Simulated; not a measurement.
## Single-point calculation of CH₂OSi

CH₂OSi, computed with RKS r2SCAN-D4/def2-TZVPP.

The geometry comes from this level: PBE0-D4/def2-TZVP.

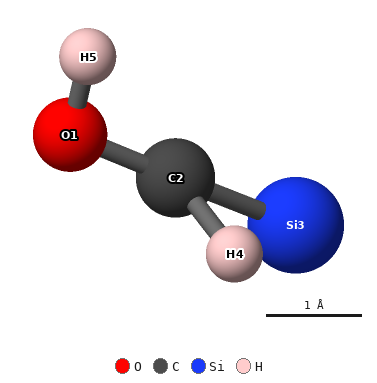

**Figure 1.** The input geometry (ball-and-stick view, seen at a tilt; atoms are numbered from 1 in the order of the input).

**Summary**

| quantity | value |
| --- | --- |
| outcome | converged |
| total energy | −10990.2210 eV |
| mean-field energy | −10990.2037 eV |
| dispersion energy | −0.0173 eV |
| SCF solution under orbital rotations | stable |
| hardware | 2 threads of Arm Neoverse V2, 23 GiB of memory available, shared host |
| wall time | 2.2 s (CPU time 3.9 s) |
| peak memory | 0.14 GiB |

**The input**
```yaml
crystal:
  periodic: [false, false, false]
  atoms:
    - {symbol: O, position_ang: [0.168722, -1.232711, 1.215475]}
    - {symbol: C, position_ang: [-0.176366, -0.299839, 0.329621]}
    - {symbol: Si, position_ang: [-0.683837, 1.026149, -0.554875]}
    - {symbol: H, position_ang: [-0.428701, -0.715415, -0.770737]}
    - {symbol: H, position_ang: [1.128272, -1.321891, 1.245309]}
basis:
  gaussian: {orbitals: def2-TZVPP}
hamiltonian: {xc: r2scan, dispersion: d4}
```

Run as:
```bash
dft run in.yaml --threads 2 --pin off --events-out ev --progress --plain --max-ram 4352MiB
```

**The program's output**
```
Functional definition: r2SCAN
  name "r2SCAN"
  cite "Furness, Kaplan, Ning, Perdew & Sun, J. Phys. Chem. Lett. 11, 8208 (2020) doi:10.1021/acs.jpclett.0c02405"
  cite "Furness, Kaplan, Ning, Perdew & Sun, J. Phys. Chem. Lett. 11, 9248 (2020) doi:10.1021/acs.jpclett.0c03077"
  parent r2scan
  parameter k0 = 0.174
  parameter k1 = 0.065
  parameter a1 = 4.9479
  exchange = r2scan_x(k0 = k0, k1 = k1, a1 = a1)
  correlation = r2scan_c
737 factors; their error is unknown
mean field evaluation 1: about -10980.3326 eV, gradient 6.6e1 eV
mean field evaluation 2: about -10897.8948 eV, gradient 1.7e2 eV
mean field evaluation 4: about -10989.5653 eV, gradient 1.9e1 eV
mean field evaluation 8: about -10990.2251 eV, gradient 8.7e-2 eV
mean field evaluation 16: about -10990.2037 eV, gradient 3.2e-5 eV
mean field -10990.20371348 eV, -403.8825370428 hartree, gradient 3.3e-5 eV, S^2 0.000000; 0 other end points of the search recorded, 0 dependent functions left out
reference -10990.20372220 eV, -403.8825373633 hartree; 15, 15 occupied and 117, 117 virtual orbitals, 737 factors
Total energy: -10990.22098742 eV, -403.8831718485 hartree
```
